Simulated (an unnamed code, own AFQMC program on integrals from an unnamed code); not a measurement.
**CuN (singlet): quantum Monte Carlo beside coupled cluster at distance Cu1–N2 = 2.374 Å, def2-SVP**

How near does AFQMC come to the top of the ladder for CuN (singlet)?

Computed with the unnamed code, Gaussian basis, and an in-house AFQMC program on its integrals; all values are calculated. Level: def2-SVP, frozen cores.

Plan: PBE (unrestricted); r2SCAN (unrestricted); PBE0 (unrestricted); B3LYP (unrestricted); wB97M-V (unrestricted); B2PLYP (unrestricted); CCSD(T) on RHF; CCSDT(Q) on RHF; Phaseless AFQMC, CISD trial on RHF; UHF; CCSD(T) on UHF; Phaseless AFQMC, CISD trial on UHF.

10 further runs of the same task are left out: 10 that didn't finish. Runs told in other sessions of the task aren't counted.

## Step 1: The system

The geometry derives from a PBE0/def2-TZVP stationary point (not a proven minimum). One bond is set to the value named and the two fragments are kept rigid.

2 atoms, charge 0, spin multiplicity 1.

Atoms are counted from 1 here; the program's logs count them from 0.

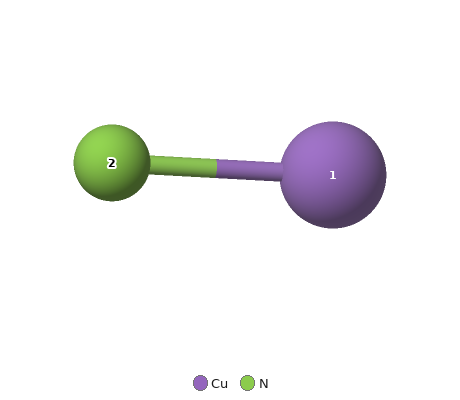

The geometry (copper purple, nitrogen green); atoms are numbered from 1 in the order of the file.

## Step 2: PBE (unrestricted)

Contents of in.yaml:

```yaml
crystal:
  periodic: [false, false, false]
  atoms:
    - {symbol: Cu, position_ang: [0.000000, 0.000000, 0.000000]}
    - {symbol: N, position_ang: [0.000000, 0.000000, 2.374000]}
basis:
  gaussian: {orbitals: def2-SVP}
magnetization: {spin_polarized: true, initial_magnetization: 0}
hamiltonian: {xc: {name: PBE}}
output: {orbitals: {seedname: orbitals}}
```

Run with:

```
$ dft run in.yaml --threads 1 --pin off --events-out ev --progress --plain --max-ram 1382MiB
```

The program printed:

```text
Functional definition: PBE
  name "PBE"
  cite "Perdew, Burke & Ernzerhof, Phys. Rev. Lett. 77, 3865 (1996) doi:10.1103/PhysRevLett.77.3865"
  parent pbe
  parameter kappa = 0.804
  parameter beta = 0.06672455060314922
  exchange = pbe_x(kappa = kappa, mu = beta*pi^2/3)
  correlation = pbe_c(beta = beta)
556 factors; their error is unknown
mean field evaluation 1: about -46102.2289 eV, gradient 3.3e1 eV
mean field evaluation 2: about -46052.0702 eV, gradient 9.8e1 eV
mean field evaluation 4: about -46106.1928 eV, gradient 1.4e1 eV
mean field evaluation 8: about -46107.3084 eV, gradient 3.3e0 eV
mean field evaluation 16: about -46107.3377 eV, gradient 1.6e-4 eV
mean field evaluation 32: about -46108.9780 eV, gradient 3.6e-2 eV
mean field evaluation 64: about -46107.2215 eV, gradient 8.7e-2 eV
mean field evaluation 96: about -46107.2341 eV, gradient 1.0e-1 eV
mean field evaluation 128: about -46108.9777 eV, gradient 3.5e-6 eV
mean field evaluation 160: about -46101.5011 eV, gradient 3.5e1 eV
mean field evaluation 192: about -46106.0324 eV, gradient 4.9e0 eV
mean field -46108.97767603 eV, -1694.4736758065 hartree, gradient 6.2e-6 eV, S^2 1.002268; 15 other end points of the search recorded, 0 dependent functions left out
reference -46108.97771759 eV, -1694.4736773338 hartree; 18, 18 occupied and 27, 27 virtual orbitals, 556 factors
Total energy: -46108.97771759 eV, -1694.4736773338 hartree
```

It took 4.7 s on 1 thread of AMD EPYC 9R45 (Zen 5), shared host.

From the report: ⟨S²⟩ of the determinant 1.002 (pure singlet: 0.00). The determinant of PBE (⟨S²⟩ 1.00) is far from a pure spin state, so its energy mixes those of several spin states; that is harmless only where they are near-degenerate.

## Step 3: r2SCAN (unrestricted)

Edit in.yaml of step 2 so:

```diff
@@ -8,3 +8,2 @@
 magnetization: {spin_polarized: true, initial_magnetization: 0}
-hamiltonian: {xc: {name: PBE}}
-output: {orbitals: {seedname: orbitals}}
+hamiltonian: {xc: {name: r2SCAN}}
```

Same command.

The program printed, shortened:

```text
Functional definition: r2SCAN
  name "r2SCAN"
  cite "Furness, Kaplan, Ning, Perdew & Sun, J. Phys. Chem. Lett. 11, 8208 (2020) doi:10.1021/acs.jpclett.0c02405"
  cite "Furness, Kaplan, Ning, Perdew & Sun, J. Phys. Chem. Lett. 11, 9248 (2020) doi:10.1021/acs.jpclett.0c03077"
  parent r2scan
[...]
556 factors; their error is unknown
[...]
mean field -46116.18472807 eV, -1694.7385300837 hartree, gradient 7.0e-6 eV, S^2 1.004278; 15 other end points of the search recorded, 0 dependent functions left out
reference -46116.18474255 eV, -1694.7385306159 hartree; 18, 18 occupied and 27, 27 virtual orbitals, 556 factors
Total energy: -46116.18474255 eV, -1694.7385306159 hartree
```

Wall time 13 s (1 thread of AMD EPYC 9R45 (Zen 5), shared host).

From the report: ⟨S²⟩ of the determinant 1.004 (pure singlet: 0.00). The determinant of r2SCAN (⟨S²⟩ 1.00) is far from a pure spin state, so its energy mixes those of several spin states; that is harmless only where they are near-degenerate.

## Step 4: PBE0 (unrestricted)

Edit in.yaml of step 3 so:

```diff
@@ -8,2 +8,3 @@
 magnetization: {spin_polarized: true, initial_magnetization: 0}
-hamiltonian: {xc: {name: r2SCAN}}
+hamiltonian: {xc: {name: PBE0}}
+output: {orbitals: {seedname: orbitals}}
```

Launched as before.

The program printed, shortened:

```text
Functional definition: PBE0
  name "PBE0"
  cite "Adamo & Barone, J. Chem. Phys. 110, 6158 (1999) doi:10.1063/1.478522"
  cite "Perdew, Burke & Ernzerhof, Phys. Rev. Lett. 77, 3865 (1996) doi:10.1103/PhysRevLett.77.3865"
  parent pbe
[...]
486 factors; integrals over basis functions are off by at most 4.9e-4 eV
[...]
mean field -46109.01520740 eV, -1694.4750550588 hartree, gradient 7.1e-6 eV, S^2 1.059477; 9 other end points of the search recorded, 0 dependent functions left out
reference -46109.01523536 eV, -1694.4750560865 hartree; 18, 18 occupied and 27, 27 virtual orbitals, 486 factors
Total energy: -46109.01523536 eV, -1694.4750560865 hartree
```

Run time: 2.2 s. Hardware: 1 thread of AMD EPYC 9R45 (Zen 5), shared host.

From the report: ⟨S²⟩ of the determinant 1.059 (pure singlet: 0.00). The determinant of PBE0 (⟨S²⟩ 1.06) is far from a pure spin state, so its energy mixes those of several spin states; that is harmless only where they are near-degenerate.

## Step 5: B3LYP (unrestricted)

Edit in.yaml of step 4 so:

```diff
@@ -8,3 +8,2 @@
 magnetization: {spin_polarized: true, initial_magnetization: 0}
-hamiltonian: {xc: {name: PBE0}}
-output: {orbitals: {seedname: orbitals}}
+hamiltonian: {xc: {name: B3LYP}}
```

Same command.

The program printed, shortened:

```text
Functional definition: B3LYP
  name "B3LYP"
  cite "Stephens, Devlin, Chabalowski & Frisch, J. Phys. Chem. 98, 11623 (1994) doi:10.1021/j100096a001"
  cite "Becke, Phys. Rev. A 38, 3098 (1988) doi:10.1103/PhysRevA.38.3098"
  cite "Lee, Yang & Parr, Phys. Rev. B 37, 785 (1988) doi:10.1103/PhysRevB.37.785"
  cite "Vosko, Wilk & Nusair, Can. J. Phys. 58, 1200 (1980) doi:10.1139/p80-159"
[...]
486 factors; integrals over basis functions are off by at most 4.9e-4 eV
[...]
mean field -46118.79427702 eV, -1694.8344292389 hartree, gradient 3.0e-6 eV, S^2 1.002428; 7 other end points of the search recorded, 0 dependent functions left out
reference -46118.79446827 eV, -1694.8344362674 hartree; 18, 18 occupied and 27, 27 virtual orbitals, 486 factors
Total energy: -46118.79446827 eV, -1694.8344362674 hartree
```

Run time: 3.1 s. Hardware: 1 thread of AMD EPYC 9R45 (Zen 5), shared host.

From the report: ⟨S²⟩ of the determinant 1.002 (pure singlet: 0.00). The determinant of B3LYP (⟨S²⟩ 1.00) is far from a pure spin state, so its energy mixes those of several spin states; that is harmless only where they are near-degenerate.

## Step 6: wB97M-V (unrestricted)

Edit in.yaml of step 5 so:

```diff
@@ -8,2 +8,3 @@
 magnetization: {spin_polarized: true, initial_magnetization: 0}
-hamiltonian: {xc: {name: B3LYP}}
+hamiltonian: {xc: {name: wB97M-V}}
+output: {orbitals: {seedname: orbitals}}
```

The command is unchanged.

The program printed, shortened:

```text
Functional definition: wB97M-V
  name "wB97M-V"
  cite "Mardirossian & Head-Gordon, J. Chem. Phys. 144, 214110 (2016) doi:10.1063/1.4952647"
  cite "Becke, J. Chem. Phys. 107, 8554 (1997) doi:10.1063/1.475007"
  cite "Vydrov & Van Voorhis, J. Chem. Phys. 133, 244103 (2010) doi:10.1063/1.3521275"
  # Of w^i u^j: cxij and so on, Table III.
[...]
  gx(w, u) = 1 - cx + cx01*u + cx10*w
  gss(w, u) = css00 + css04*u^4 + css10*w + css20*w^2 + css43*w^4*u^3
  gos(w, u) = cos00 + cos10*w + (cos20 + cos21*u)*w^2 + (cos60 + cos61*u)*w^6
[...]
      + integral(e_c_pw_mod_opposite_spin*gos(b97_w_opposite, b97_u_opposite)) + vv10(b, c)
486 factors; integrals over basis functions are off by at most 4.9e-4 eV
84 factors; integrals over basis functions are off by at most 1.3e-4 eV
[...]
mean field -46114.13565033 eV, -1694.6632278657 hartree, gradient 2.1e-5 eV, S^2 1.001388; 6 other end points of the search recorded, 0 dependent functions left out
reference -46114.13569179 eV, -1694.6632293896 hartree; 18, 18 occupied and 27, 27 virtual orbitals, 486 factors
Total energy: -46114.13569179 eV, -1694.6632293896 hartree
```

It took 6.5 s on 1 thread of AMD EPYC 9R45 (Zen 5), shared host.

From the report: ⟨S²⟩ of the determinant 1.001 (pure singlet: 0.00). The determinant of wB97M-V (⟨S²⟩ 1.00) is far from a pure spin state, so its energy mixes those of several spin states; that is harmless only where they are near-degenerate.

## Step 7: B2PLYP (unrestricted)

Edit in.yaml of step 6 so:

```diff
@@ -8,3 +8,3 @@
 magnetization: {spin_polarized: true, initial_magnetization: 0}
-hamiltonian: {xc: {name: wB97M-V}}
-output: {orbitals: {seedname: orbitals}}
+hamiltonian: {xc: {name: B2PLYP}}
+correlation: {electrons: outside_noble_gas}
```

Launched as before.

The program printed, shortened:

```text
Functional definition: B2PLYP
  name "B2PLYP"
  cite "Grimme, J. Chem. Phys. 124, 034108 (2006) doi:10.1063/1.2148954"
  cite "Becke, Phys. Rev. A 38, 3098 (1988) doi:10.1103/PhysRevA.38.3098"
  cite "Lee, Yang & Parr, Phys. Rev. B 37, 785 (1988) doi:10.1103/PhysRevB.37.785"
[...]
486 factors; integrals over basis functions are off by at most 4.9e-4 eV
[...]
mean field -46103.28678007 eV, -1694.2645392375 hartree, gradient 1.4e-6 eV, S^2 1.369742; 19 other end points of the search recorded, 0 dependent functions left out
10 core orbitals not correlated: weight in the atoms' cores, before any rotation towards them, 1.000 or more for the frozen orbitals, at most 0.000 for the correlated occupied ones
reference -46103.28690515 eV, -1694.2645438340 hartree; 8, 8 occupied and 27, 27 virtual orbitals, 486 factors
second order -12.73596962 eV of doubles, -0.00000000 eV of singles
Total energy: -46106.72561695 eV, -1694.3909141617 hartree
```

Wall time 10 s (1 thread of AMD EPYC 9R45 (Zen 5), shared host).

From the report: ⟨S²⟩ of the determinant 1.370 (pure singlet: 0.00). The determinant of B2PLYP (⟨S²⟩ 1.37) is far from a pure spin state, so its energy mixes those of several spin states; that is harmless only where they are near-degenerate.

## Step 8: CCSD(T) on RHF

Contents of in.yaml:

```yaml
crystal:
  periodic: [false, false, false]
  atoms:
    - {symbol: Cu, position_ang: [0.000000, 0.000000, 0.000000]}
    - {symbol: N, position_ang: [0.000000, 0.000000, 2.374000]}
basis:
  gaussian: {orbitals: def2-SVP}
magnetization: {spin_polarized: false}
correlation: {method: ccsd_t, electrons: outside_noble_gas, hamiltonian_folder: ham}
```

Launched as before.

The program printed, shortened:

```text
Functional definition: HF
  name "HF"
  cite "Fock, Z. Phys. 61, 126 (1930) doi:10.1007/BF01340294"
  parent pbe
[...]
486 factors; integrals over basis functions are off by at most 4.9e-4 eV
[...]
mean field -46065.57208568 eV, -1692.8785497826 hartree, gradient 3.9e-6 eV, S^2 0.000000; 5 other end points of the search recorded, 0 dependent functions left out; unrestricted orbitals would lower it
[...]
determinant -46065.57208568 eV, -1692.8785497826 hartree, with singles and doubles -46076.64714500 eV, -1693.2855507057 hartree
determinant -46063.37853718 eV, -1692.7979383621 hartree, with singles and doubles -46073.95809438 eV, -1693.1867299178 hartree
unrestricted determinant -46067.95153759 eV, -1692.9659930275 hartree, S^2 1.7265
10 core orbitals not correlated: weight in the atoms' cores, before any rotation towards them, 1.000 or more for the frozen orbitals, at most 0.000 for the correlated occupied ones
reference -46065.57208568 eV, -1692.8785497826 hartree; 8, 8 occupied and 27, 27 virtual orbitals, 486 factors
second order -11.20759187 eV of doubles, -0.00000000 eV of singles
cycle   1  -11.09166416 eV  change   -1.7e-2 eV  update   1.3e-2
[...]
cycle  19  -11.17140859 eV  change   -1.4e-6 eV  update   2.6e-6
perturbative correction -0.58937722 eV, -0.0216592133 hartree
Total energy: -46077.33287149 eV, -1693.3107506893 hartree
```

Run time: 0.66 s. Hardware: 1 thread of AMD EPYC 9R45 (Zen 5), shared host.

From the report: correlation -11.7608 eV; T1 0.044; largest double amplitude 0.28.

This run also writes the integrals to the folder ham.

## Step 9: CCSDT(Q) on RHF

Edit in.yaml of step 8 so:

```diff
@@ -8,2 +8,2 @@
 magnetization: {spin_polarized: false}
-correlation: {method: ccsd_t, electrons: outside_noble_gas, hamiltonian_folder: ham}
+correlation: {method: ccsdt_q, electrons: outside_noble_gas}
```

The command is unchanged.

The program printed, shortened:

```text
Functional definition: HF
  name "HF"
  cite "Fock, Z. Phys. 61, 126 (1930) doi:10.1007/BF01340294"
  parent pbe
[...]
809 factors; integrals over basis functions are off by at most 1.1e-7 eV
[...]
mean field -46065.57234012 eV, -1692.8785591330 hartree, gradient 4.5e-6 eV, S^2 0.000000; 5 other end points of the search recorded, 0 dependent functions left out; unrestricted orbitals would lower it
[...]
determinant -46065.57234012 eV, -1692.8785591330 hartree, with singles and doubles -46076.64740772 eV, -1693.2855603602 hartree
determinant -46063.37888120 eV, -1692.7979510044 hartree, with singles and doubles -46073.95846567 eV, -1693.1867435626 hartree
unrestricted determinant -46067.95177782 eV, -1692.9660018558 hartree, S^2 1.7265
10 core orbitals not correlated: weight in the atoms' cores, before any rotation towards them, 1.000 or more for the frozen orbitals, at most 0.000 for the correlated occupied ones
reference -46065.57234012 eV, -1692.8785591330 hartree; 8, 8 occupied and 27, 27 virtual orbitals, 809 factors
second order -11.20762473 eV of doubles, -0.00000000 eV of singles
cycle   1  -10.30141209 eV  change    9.1e-1 eV  update   1.6e-1
[...]
cycle  61  -11.96423202 eV  change    1.6e-7 eV  update   2.6e-7
perturbative correction -0.03240054 eV, -0.0011906979 hartree
WARN: these amplitudes may be one of several solutions (largest doubles amplitude 0.81, level shift 0.00 eV)
Total energy: -46077.56897268 eV, -1693.3194272480 hartree
```

It took 8 s on 1 thread of AMD EPYC 9R45 (Zen 5), shared host.

From the report: correlation -11.9966 eV; T1 0.052; largest double amplitude 0.81. The report flags that the cluster equations may have other roots.

(Part 1 of 2 ends here.)
